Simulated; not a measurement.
# Eu$_{2}$Si$_{3}$Au: what the fields show

The calculation's input:

```
crystal:
  lattice:
    - [4.1659915033, -7.215708959, 0.0]
    - [-8.3319830165, 5.7e-09, 0.0]
    - [0.0, 0.0, -8.8272629502]
  atoms:
    - { symbol: Au, position: [0.5, 0.5, 1.0] }
    - { symbol: Au, position: [1.0, 0.5, 1.0] }
    - { symbol: Au, position: [0.5, 1.0, 1.0] }
    - { symbol: Au, position: [1.0, 1.0, 1.0] }
    - { symbol: Eu, position: [0.3333333333, 0.1666666667, 0.7486118564], spin: 7.41 }
    - { symbol: Eu, position: [0.8333333333, 0.1666666667, 0.7486118564], spin: 7.41 }
    - { symbol: Eu, position: [0.3333333333, 0.6666666667, 0.7486118564], spin: 7.41 }
    - { symbol: Eu, position: [0.8333333333, 0.6666666667, 0.7486118564], spin: 7.41 }
    - { symbol: Eu, position: [0.3333333333, 0.1666666667, 0.2513881436], spin: 7.41 }
    - { symbol: Eu, position: [0.8333333333, 0.1666666667, 0.2513881436], spin: 7.41 }
    - { symbol: Eu, position: [0.3333333333, 0.6666666667, 0.2513881436], spin: 7.41 }
    - { symbol: Eu, position: [0.8333333333, 0.6666666667, 0.2513881436], spin: 7.41 }
    - { symbol: Si, position: [0.0, 0.0, 0.5] }
    - { symbol: Si, position: [0.5, 0.0, 0.5] }
    - { symbol: Si, position: [0.0, 0.5, 0.5] }
    - { symbol: Si, position: [0.5, 0.5, 0.5] }
    - { symbol: Si, position: [0.1666666667, 0.3333333333, 1.0] }
    - { symbol: Si, position: [0.6666666667, 0.3333333333, 1.0] }
    - { symbol: Si, position: [0.1666666667, 0.8333333333, 1.0] }
    - { symbol: Si, position: [0.6666666667, 0.8333333333, 1.0] }
    - { symbol: Si, position: [0.1666666667, 0.3333333333, 0.5] }
    - { symbol: Si, position: [0.6666666667, 0.3333333333, 0.5] }
    - { symbol: Si, position: [0.1666666667, 0.8333333333, 0.5] }
    - { symbol: Si, position: [0.6666666667, 0.8333333333, 0.5] }
basis:
  ecutwfc: 500
  xc_grid: 3
kpoints:
  mp_grid: { grid: [3, 3, 3], shift: [0.0, 0.0, 0.0] }
hamiltonian:
  xc: r2scan
scf:
  occupations: { method: gaussian, width: 0.05 }
  lower_state_search: "off"
output:
  forces: true
  stress: true
  eigenvalues: true
  populations: true
  write_density: true
  write_potential: true
  elf: true
  volumetric_format: npy
magnetization:
  spin_polarized: true
```

Run with:

```sh
dft run input.yaml --threads 8 --pin off --max-ram 14336MiB --backend cpu --events-out ev --progress --plain --runs-dir out
```

Space group P-6m2; a structure from a database of computed crystals, not necessarily the ambient phase; no Hubbard U on the f states and no spin–orbit coupling; spin-polarised.

The calculation used an electronic-structure code, DFT r2SCAN, scalar-relativistic, plane waves, PAW.

In a PAW calculation such maps are meaningful between the atoms, not at the nuclei.

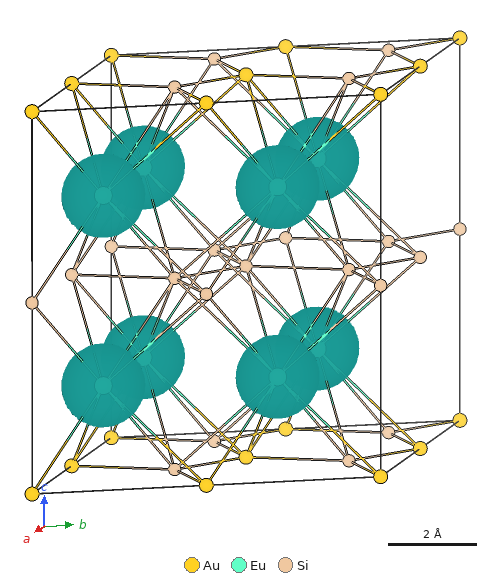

Figure 1. Isosurfaces of the spin density at +0.15 (teal) and −0.15 e/Å³ (pink), seen slightly off an axis. Sticks mark near contacts.

**Describe the spin distribution.**

The spin density sits on Eu: +6.7 μB (×8) in one cell of 24 atoms, with smaller moments on other sites: Si (up to −0.08 μB): parallel moments (a ferromagnetic arrangement) in this solution. The cell of the calculation (24 atoms) carries 54.1 μB of net spin moment. Only one sign reaches the isovalue.

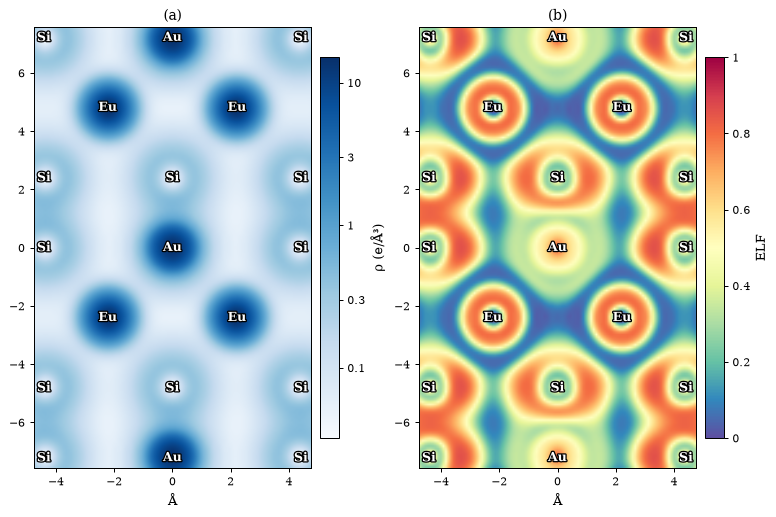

Figure 2. (a) valence pseudo-density; (b) electron localisation function on the (110) plane of the calculation cell.

**What does the map show?**

The plane passes through Au, Eu and Si nuclei. Si–Si (2.41 Å): ρ at the midpoint is about 0.46 e/Å³; the ELF peaks at about 0.80 between the atoms. Si–Au (2.41 Å): ρ is about 0.6 e/Å³ halfway; the ELF peaks at about 0.75 in the valence shell of Si, 0.8 Å from its nucleus, and is about 0.45 at the midpoint. Eu–Si (3.26 Å): ρ is about 0.13 e/Å³ halfway; the ELF peaks at about 0.70 in the valence shell of Si, 1.0 Å from its nucleus, and drops to about 0.10 between the two atoms. Eu–Au (3.27 Å): the density is about 0.15 e/Å³ at the midpoint; the ELF is about 0.15 at the midpoint (no localised pair shows between them). Between the atoms the lowest density in this plane is 0.05 e/Å³. The features right at Au and Eu lie inside the PAW spheres, where the map follows smoothed inner orbitals and isn't to be read closely.

**Metal or insulator at this level of theory?**

It is gapless in this calculation (a metal or semimetal).

Timing: a run of the r2SCAN single point behind this (24 atoms in its input) needed 54 s of wall time on 8 threads of Intel Xeon 6975P-C (Granite Rapids), with a peak memory of 5.5 GiB. The host was shared, and the program was a development build.
